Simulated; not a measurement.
# Li_i (8-fold void) in LiF (Fm-3m): charge-transition levels and formation energies

Aim: at which Fermi levels does Li_i (8-fold void) in LiF (Fm-3m) change its charge? The model is a cell of 54 host atoms with 1 Li put in.

Calculated with an electronic-structure code; place-levels on PBEsol runs: charge-transition levels and formation energies with image-charge correction and potential alignment at the atomic sites; PAW set soft_1.

### Step 1. Starting point

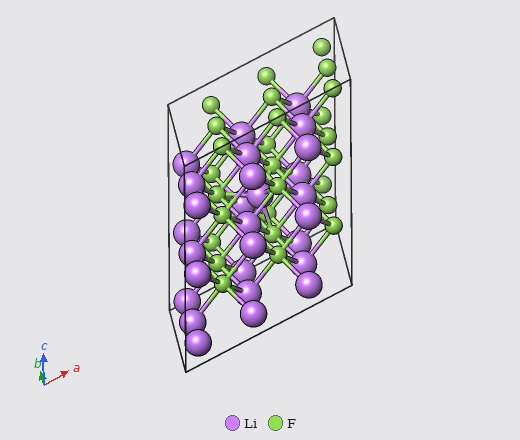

The cell as given, slightly off an axis (lithium purple, fluorine green). Bonds to atoms that aren't drawn are left out.

The cell holds 55 atoms: 28 Li and 27 F. Its edges and angles: a = 8.499 Å, b = 8.499 Å, c = 8.499 Å, α = 60.0°, β = 60.0°, γ = 60.0°. It derives from LiF (space group Fm-3m). Nearest the centre at fractional (0.083, 0.750, 0.750): Li55 at 0.00 Å, Li17 at 1.73 Å, F54 at 1.73 Å, F16 at 1.73 Å, F12 at 1.73 Å, Li5 at 1.73 Å, Li13 at 1.73 Å, Li35 at 1.73 Å.

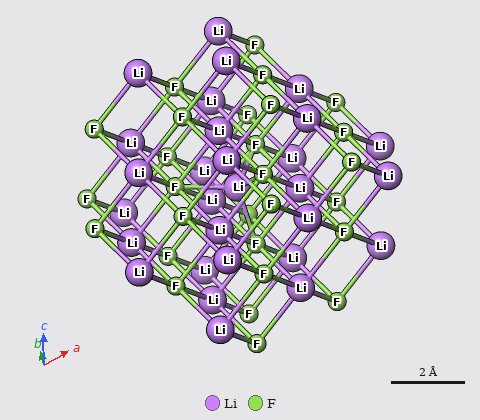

The atoms within 5 Å of the centre.

Coordinates:

```xyz
55
Lattice="0.0000 6.0099 6.0099 6.0099 0.0000 6.0099 6.0099 6.0099 0.0000" Properties=species:S:1:pos:R:3 pbc="T T T"
Li    0.0000    0.0000    0.0000
F     2.0033    2.0033    2.0033
Li    2.0033    2.0033    0.0000
F     4.0066    4.0066    2.0033
Li    4.0066    4.0066    0.0000
F     6.0099    6.0099    2.0033
Li    2.0033    0.0000    2.0033
F     4.0066    2.0033    4.0066
Li    4.0066    2.0033    2.0033
F     6.0099    4.0066    4.0066
Li    6.0099    4.0066    2.0033
F     8.0132    6.0099    4.0066
Li    4.0066    0.0000    4.0066
F     6.0099    2.0033    6.0099
Li    6.0099    2.0033    4.0066
F     8.0132    4.0066    6.0099
Li    8.0132    4.0066    4.0066
F    10.0165    6.0099    6.0099
Li    0.0000    2.0033    2.0033
F     2.0033    4.0066    4.0066
Li    2.0033    4.0066    2.0033
F     4.0066    6.0099    4.0066
Li    4.0066    6.0099    2.0033
F     6.0099    8.0132    4.0066
Li    2.0033    2.0033    4.0066
F     4.0066    4.0066    6.0099
Li    4.0066    4.0066    4.0066
F     6.0099    6.0099    6.0099
Li    6.0099    6.0099    4.0066
F     8.0132    8.0132    6.0099
Li    4.0066    2.0033    6.0099
F     6.0099    4.0066    8.0132
Li    6.0099    4.0066    6.0099
F     8.0132    6.0099    8.0132
Li    8.0132    6.0099    6.0099
F    10.0165    8.0132    8.0132
Li    0.0000    4.0066    4.0066
F     2.0033    6.0099    6.0099
Li    2.0033    6.0099    4.0066
F     4.0066    8.0132    6.0099
Li    4.0066    8.0132    4.0066
F     6.0099   10.0165    6.0099
Li    2.0033    4.0066    6.0099
F     4.0066    6.0099    8.0132
Li    4.0066    6.0099    6.0099
F     6.0099    8.0132    8.0132
Li    6.0099    8.0132    6.0099
F     8.0132   10.0165    8.0132
Li    4.0066    4.0066    8.0132
F     6.0099    6.0099   10.0165
Li    6.0099    6.0099    8.0132
F     8.0132    8.0132   10.0165
Li    8.0132    8.0132    8.0132
F    10.0165   10.0165   10.0165
Li    9.0148    5.0082    5.0082
```

Screening for the image-charge correction: ε∞ = 2.09, ε0 = 9.46, from a response run on this crystal (DFPT, PBEsol) at that run's own cell.

The cell's shortest repeat is 8.5 Å.

### Step 2. Charge states

A transition level is the Fermi level at which two charge states cost the same, so each charge needs its own total energy, at its own relaxed structure.

Each atom starts 0.05 Å or so off its site in a random direction: a symmetric start keeps its symmetry, and would miss off-centre moves and Jahn–Teller distortions. Forces are taken at one point at (¼, ¼, ¼). The cell holds 1 electron more than the neutral one, with a uniform background that keeps it neutral on the whole.

The sampling was tested on the host first: at the k-points planned (1x1x1 shifted 0.25 0.25 0.25) its energy lies 0.006 eV an atom from the dense-mesh value, under the bound of 0.02 eV set for this test; that bounds the host's error, not the defect's.

One state's input; the others differ in charge, spin, start and seed, and in occupations where the table says so.

File qm1.relax/input.yaml:

```yaml
crystal:
  lattice:
    - [0.0, 2.00329385, 2.00329385]
    - [2.00329385, 0.0, 2.00329385]
    - [2.00329385, 2.00329385, 0.0]
  atoms:
    - { symbol: Li, position: [0.0, 0.0, 0.0] }
    - { symbol: F, position: [0.5, 0.5, 0.5] }
  supercell: [3, 3, 3]
  defects: [{ interstitial: { symbol: Li, position: [0.083333, 0.75, 0.75] } }]
total_charge: -1
basis:
  ecutwfc: 420
  xc_grid: 2
hamiltonian:
  xc: pbesol
  pseudopotentials: { kind: paw, paw: { folder: soft_1 }, xc_functional: pbe }
kpoints:
  mp_grid: { grid: [1, 1, 1], shift: [0.25, 0.25, 0.25] }
scf:
  occupations: { method: fixed }
  max_iter: 100
output:
  forces: true
  charged_corrections: { epsilon: 2.09, static_epsilon: 9.46 }
relax:
  f_tol: 0.02
  max_steps: 80
  random_displacement: { amplitude: 0.05, seed: 2152 }
checkpoint:
  write: "../qm1.relax.run"
  compress: false
  write_wavefunctions: true
  write_every: 100000
```

Run with:

```
$ dft run input.yaml --threads 4 --pin off --max-ram 7536MiB --backend cpu --events-out ev --progress --plain --runs-dir out
```

Defect states can disperse in a cell of this size, so the energy is taken again at a 2×2×2 shifted mesh, on the relaxed structure.

The run of this state that the levels use, under PBEsol:

File qm1.point/input.yaml:

```yaml
crystal:
  checkpoint: "../qm1.relax.run"
  host: checkpoint
total_charge: -1
basis:
  ecutwfc: 420
  xc_grid: 2
hamiltonian:
  xc: pbesol
  pseudopotentials: { kind: paw, paw: { folder: soft_1 }, xc_functional: pbe }
kpoints:
  mp_grid: { grid: [2, 2, 2], shift: [0.5, 0.5, 0.5] }
scf:
  occupations: { method: fermi_dirac, width: 0.01 }
  max_iter: 100
output:
  forces: true
  eigenvalues: true
  charged_corrections:
    epsilon: 2.09
    static_epsilon: 9.46
    defect_position: [0.083333, 0.75, 0.75]
  eigenstates: { localisation: true }
  populations: true
  band_densities: [{ bands: [v1, v1] }, { bands: [c1, c1] }]
  write_density: true
  write_potential: true
  volumetric_format: npy
  elf: true
checkpoint:
  read: "../qm1.relax.run"
  write: "../qm1.point.run"
  compress: false
  write_wavefunctions: false
  write_every: 100000
```

Relaxations under PBEsol at one point at (¼, ¼, ¼); times on 4 threads of Intel Xeon Platinum 8375C at 2.90GHz (Ice Lake), shared host:

```csv
charge,moment (μB),occupations,outcome,steps,largest displacement against the far atoms (Å),time
−1,0,fixed,converged,17,1.05,56 s
0,1,fixed,converged,6,0.40,35 s
+1,0,fixed,converged,6,0.37,19 s
```

Single points under PBEsol at a 2×2×2 shifted mesh; times on 4 threads of Intel Xeon Platinum 8375C at 2.90GHz (Ice Lake), shared host:

```csv
charge,moment (μB),occupations,outcome,time
−1,0,fermi-dirac,converged,22 s
0,1,fermi-dirac,converged,44 s
+1,0,fermi-dirac,converged,21 s
```

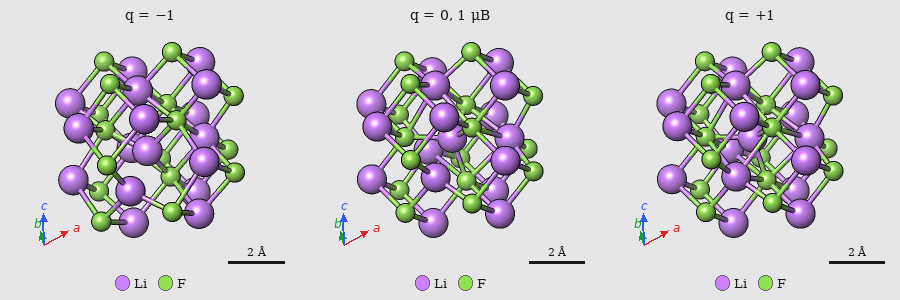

The structures near the centre after relaxation with PBEsol, by charge.

Distances (Å) from Li55 to the nearest atoms after relaxation with PBEsol:

```csv
charge,moment (μB),1.,2.,3.,4.,5.,6.
−1,0,F 1.78,F 1.78,F 1.78,Li 2.14,Li 2.21,Li 2.22
0,1,F 1.75,F 1.75,F 1.75,F 1.75,Li 2.12,Li 2.12
+1,0,F 1.73,F 1.73,F 1.73,F 1.73,Li 2.10,Li 2.10
```

### Step 3. place-levels, PBEsol

A charged cell interacts with its images and the background, and its potential has another zero than the host's. place-levels removes the first by a point-charge model, screened by the static dielectric constant since the ions have relaxed around the charge, and the second by comparing potentials at atoms far from the defect.

The host is a run of the defect-free crystal in the same cutoffs, grids and k-points, so that basis and sampling errors cancel in part in the differences. The host is run in a cell of 2 atoms on a matching mesh. Its band edges are searched through the zone by a band path, so the gap is smaller than, or equal to, that on the mesh. Chemical potentials are energies per atom of Li (bcc), run with the same functional and cutoff.

File levels.point.yaml:

```yaml
host:
  run: host.point.run
states: [qm1.point.run, q0_M1.point.run, qp1.point.run]
geometry_from:
  qm1.point.run: qm1.relax.run
  q0_M1.point.run: q0_M1.relax.run
  qp1.point.run: qp1.relax.run
chemical_potentials:
  Li:
    energy: -202.997011
    dataset: <sha256 of the dataset>
epsilon: 2.09
static_epsilon: 9.46
vertical:
  - { from: qm1.point.run, to: qm1.point_neutral.run }
  - { from: qp1.point.run, to: qp1.point_neutral.run }
```

Run with:

```
$ dft place-levels levels.point.yaml -- --threads 4 --pin off --max-ram 7536MiB
```

Numbers of over 12 decimals in the logs are rounded to 6 here.

Log:

```text
[... repeated set-up lines and file paths are left out, and long positions are rounded to six places ...]
(+1/0) 9.130 eV above the valence edge (+9.140 eV without the band-filling correction), in the conduction band; not on the lower envelope
(0/-1) 8.636 eV above the valence edge (+8.626 eV without the band-filling correction), 0.421 eV under the conduction edge; not on the lower envelope
(+1/-1) 8.883 eV above the valence edge, 0.174 eV under the conduction edge: charges between them are lowest nowhere
formation energy of charge +1: -3.911 eV with the Fermi level at the valence edge
formation energy of charge 0: +5.219 eV with the Fermi level at the valence edge
formation energy of charge -1: +13.855 eV with the Fermi level at the valence edge
vertical -1 to 0: no energy, since no alignment is typed
  the change from vertical[0].from (qm1.point.run) to vertical[0].to (qm1.point_neutral.run): by its potential at epsilon 2.09 it stands at 0.004 0.667 0.667, with an rms radius of about 2.1 Å (1.2 1.2 1.2 Å across the planes of the cell's vectors); [...]
vertical +1 to 0: no energy, since no alignment is typed
  the change from vertical[1].from (qp1.point.run) to vertical[1].to (qp1.point_neutral.run): by its potential at epsilon 2.09 it stands at 0.083 0.750 0.751, with an rms radius of about 3.4 Å (2.0 2.0 2.0 Å across the planes of the cell's vectors); [...]
  edges by pbesol, gap 9.057 eV; the host is sampled to repeats of 17.00 Å
  the defect's cells are sampled to repeats of 17.00 Å, like sampling
  charge +1: -27385.0586 eV with its correction of +0.459 eV, at epsilon 9.46, aligned at sites: +0.1684 eV, mean over 22 atomic sites at or beyond 4.25 Å from the defect at [0.0833, 0.7500, 0.7500], with +0.000000 for the charge's moments and without [...]
  charge 0: +0.000 eV for its dipole among its images, +0.000 omitted
  charge -1: -27365.2992 eV with its correction of +0.175 eV, at epsilon 9.46, aligned at sites: +0.1158 eV, mean over 22 atomic sites at or beyond 4.25 Å from the defect at [0.0833, 0.7500, 0.7500], with +0.000000 for the charge's moments and without [...]
  of states[2] (qp1.point.run): it parts from the run at its places by a charge that spreads by about 2 Å along one vector (1.2 Å or more is wide), by its potential at epsilon 2.09, taken for that of held ions (one typed too small widens it), where the cell [...]
  of states[1] (q0_M1.point.run): a band-filling correction moves a carrier to the host's band edge, which changes its energy by -0.010 eV; [...]
  of states[0] (qm1.point.run): how wide its charge is, is not read beside other atoms or cores, and a band state would take no correction. [...]
  of vertical[0].from (qm1.point.run): its displacements don't fall off away from the defect: farther atoms stand 0.027 Å off the host's places. [...]
  of vertical[0].to (qm1.point_neutral.run): its displacements don't fall off away from the defect: farther atoms stand 0.027 Å off the host's places. [...]
  of vertical[1].from (qp1.point.run): its displacements don't fall off away from the defect: farther atoms stand 0.013 Å off the host's places. [...]
  of vertical[1].to (qp1.point_neutral.run): its displacements don't fall off away from the defect: farther atoms stand 0.013 Å off the host's places. [...]
```

Wall time 0.44 s (4 threads of Intel Xeon Platinum 8375C at 2.90GHz (Ice Lake), shared host).

Levels between the charges placed, in eV above the valence top:

```csv
,gap (eV),(+1/0),(0/−1)
PBEsol,9.06,9.13,8.64
```

Corrections by state:

```csv
charge,moment (μB),image terms and alignment (eV),band filling (eV),ε used,"over the lowest of its charge, as the program ranks them, band filling apart (eV)"
+1,0.0,0.459,-,9.46,0.000
0,1.0,0.000,-0.010,-,0.000
−1,0.0,0.175,-,9.46,0.000
```

The charged structures listed were also run neutral, and place-levels reads from each pair, by the potential or the spins, how wide the charge is by which they differ; that can be the carrier of either run.

```csv
charge,rms radius (Å),spread where it is widest against the cell (Å),wide from (Å),reading
+1,3.4,1.99,1.20,wide
−1,2.1,1.20,1.20,narrow
```

The neutral runs of these pairs need not share the spin of the lowest neutral state, and very wide values only mean spread over the cell.

From the program's caveats on the states, each cut to its opening words:

- charge +1: it parts from the run at its places by a charge that spreads by about 2 Å along one vector (1.2 Å or more is wide), by its potential at epsilon 2.09, taken for [...]
- charge +1: its displacements don't fall off away from the defect: farther atoms stand 0.013 Å off the host's places
- charge 0 (1 μB): a band-filling correction moves a carrier to the host's band edge, which changes its energy by -0.010 eV
- charge 0 (1 μB): its moments are held at its close (magnetization.spin_locking), by a field of 0.142 eV a Bohr magneton, and its energy and levels are of the state that this [...]
- charge −1: how wide its charge is, is not read beside other atoms or cores, and a band state would take no correction
- charge −1: its alignment with the host at atomic sites is doubtful: a part of the defect, Li at [0.9509, 0.6163, 0.6162], stands 2.77 Å off the defect's place or the [...]
- charge −1: its alignment with the host at atomic sites is doubtful: the mean over the far sites moves by -0.0612 eV from their farther parts to their nearer, more than [...]
- charge −1: its displacements don't fall off away from the defect: farther atoms stand 0.027 Å off the host's places

Chemical potentials of the elements' reference phases, run alike. Formation energies (elemental references), with the Fermi level at the valence top and at the conduction bottom (gap 9.06 eV):

```csv
charge,at valence top (eV),at conduction bottom (eV),correction included (eV)
+1,-3.91,5.15,0.46
0,5.22,5.22,-0.01
−1,13.86,4.80,0.17
```

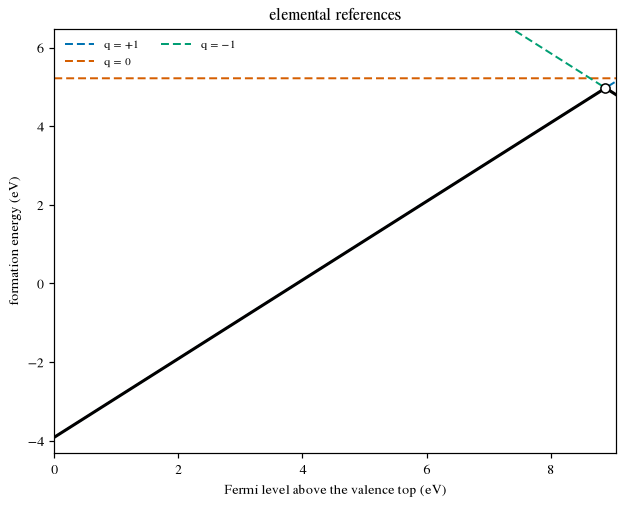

Formation energy against Fermi level; the thick line follows the lowest charge state and circles mark the transition levels.

Charge transition levels, in eV, zero at the valence-band top of the host:

```csv
,conduction bottom,valence top
Li_i (8-fold void),9.06,0.00
```

```csv
,level,energy (eV)
Li_i (8-fold void),(+1/−1),8.88
```

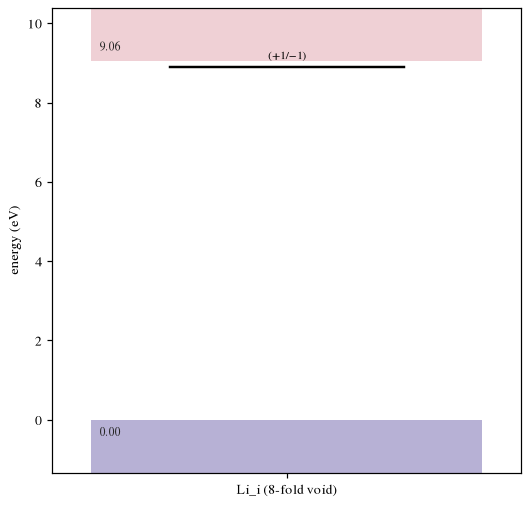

Charge transition levels. Shaded: valence and conduction bands.

### Step 4. The same at the relaxations' own k-points

The relaxations' own energies give the levels at their sampling, for comparison.

File levels.relax_mesh.yaml:

```yaml
host:
  run: host.relax.run
states: [qm1.relax.run, q0_M1.relax.run, qp1.relax.run]
chemical_potentials:
  Li:
    energy: -202.997011
    dataset: <sha256 of the dataset>
```

Run with:

```
$ dft place-levels levels.relax_mesh.yaml -- --threads 4 --pin off --max-ram 7536MiB
```

Log:

```text
[...]
(0/-1) 8.703 eV above the valence edge, 0.346 eV under the conduction edge; not on the lower envelope
[...]
formation energy of charge +1: -3.907 eV with the Fermi level at the valence edge
formation energy of charge 0: +4.885 eV with the Fermi level at the valence edge
formation energy of charge -1: +13.588 eV with the Fermi level at the valence edge
  edges by pbesol, gap 9.049 eV; the host is sampled to repeats of 8.50 Å
[... the lines on each state left out ...]
```

The job ended after 0.13 s (4 threads).

Levels between neighbouring charges, in eV above the valence top:

```csv
,gap (eV),(+1/0),(0/−1)
"one point at (¼, ¼, ¼)",9.05,8.79,8.70
a 2×2×2 shifted mesh,9.06,9.13,8.64
```

Going from one point at (¼, ¼, ¼) to a 2×2×2 shifted mesh moves formation energies against the elements by up to 0.33 eV; band-filling terms, which differ between samplings, are in these energies.

### Step 5. Outcome

```yaml
gap_of_the_host: 9.06 eV (PBEsol)
level_plus_1_over_0: 9.13 eV above the valence top, past the conduction bottom, not a change between lowest states (9.14 eV above the valence top without the band-filling term)
level_0_minus_1: 8.64 eV above the valence top, not a change between lowest states (8.63 eV above the valence top without the band-filling term)
level_plus_1_minus_1: 8.88 eV above the valence top
lowest_of_the_charges_placed_just_above_the_valence_top_0p02_ev: +1
lowest_of_the_charges_placed_just_below_the_conduction_bottom_0p02_ev: −1
lowest_formation_energy_at_mid_gap_of_the_charges_run_elemental_references: 0.62 eV
standing_of_these_levels: doubtful, see below
```

Of the charges placed (−1, 0 and +1), the lowest changes at 8.88 eV (+1/−1) above the valence top, in a gap of 9.06 eV. A neutral run at a charged structure lies 0.04 eV below the neutral state placed. Unless it holds a band carrier, charge 0 isn't at its lowest here, and with that energy the steps would read (+1/0) 9.09 eV and (0/−1) 8.67 eV, which can change which charges are lowest. (+1/−1) passes over charge 0, which lies 0.25 eV above the two there; a lower structure or spin state of it, if missed, would change that. Charges above +1 and below −1 were not placed, so these runs say nothing of levels that involve them. States placed: +1 at 0 μB; 0 at 1 μB; −1 at 0 μB. Other spin states or structures, where not listed, weren't placed. Going from one point at (¼, ¼, ¼) to a 2×2×2 shifted mesh moves formation energies against the elements by up to 0.33 eV; band-filling terms, which differ between samplings, are in these energies. The program doubts the alignment of potentials for at least one state, a sign that the cell is small. What this leaves open: the images are only 8.5 Å apart; PBEsol makes the gap too small and tends to spread out bound carriers; where a gas molecule sets a chemical potential or the host's formation energy, its binding is uncorrected; force components of up to 0.12 eV/Å remain in a run at the final settings.

[Logs are printed without paths, hosts, clocks, repeated set-up lines and the standing remarks that a program may print on its own settings, such as how far it seeks lower states.]

[Hosts, paths, dates, database ids (printed as entryN), source tags and the programs' standing remarks are cut or masked in the printed files.]

[Where a table of states has a column of steps, it counts the stored structures, which are thinned; the runs took as many ionic steps or more.]

[A defect's name tells the site on which it was built; relaxed atoms can leave that site.]

[For some hosts the program warned that the k-mesh of the response run may be too coarse for force constants and the static dielectric constant; such warnings are not shown here.]
